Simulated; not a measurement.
# Which magnetic order has the lowest energy in CdCr₂Se₄?

CdCr₂Se₄ in the cubic space group Fd3̄m, with a = 10.740 Å. Several collinear patterns were run to self-consistency, and a Heisenberg model was made from the exchange couplings of one of them. Level: PBEsol+U, with U = 3.5 eV on Cr d.

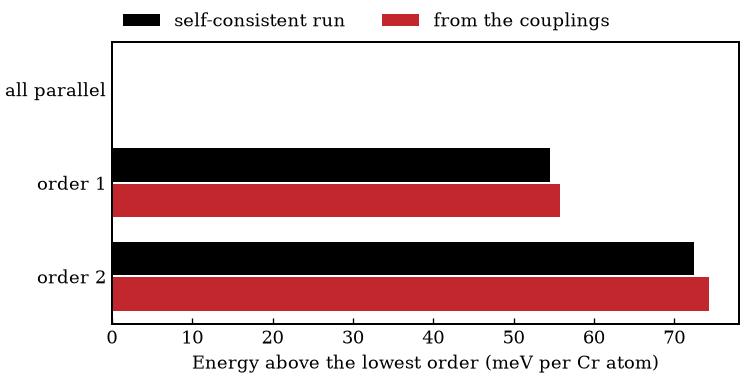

The table tells how many Cr neighbours at a given distance are antiparallel, on average over the atoms, for the strongest couplings that tell these orders apart (J in meV). Turning one neighbour from parallel to antiparallel adds 2J to the energy per atom.

```
       order  of 6 at 3.80 Å (J = 9.13)  of 12 at 6.58 Å (J = 0.11)  self-consistent (meV)  from couplings (meV)
all parallel                          0                           0                   0.00                  0.00
     order 1                          3                           6                   54.5                  55.8
     order 2                          4                           8                   72.5                  74.3
```

Of the three collinear orders, the one with all moments parallel is lowest. Order 2 costs the most, 72.5 meV. Other patterns weren't tried. The couplings were taken from small rotations of the moments in the lowest state alone, yet they place the other orders to within 1.90 meV. The measured Curie temperature is about 129 K (arXiv:0907.5087).

Values given without a source come from calculations.

Measured cost of the runs behind these results (PBEsol+U, spin-polarised, Cr2CdSe4, 14 atoms, k-mesh 6×6×6, cutoff 420 eV), all on 4 threads of Arm Neoverse V2, shared host:

| run | runs | wall time |
| --- | --- | --- |
| SCF | 3 | 46 s to 2.8 min each |
| SCF, exchange couplings and bands, from a saved state | 1 | 42 min |

Each time is that of one step. Some steps read the files of earlier runs, which need not all be listed here.
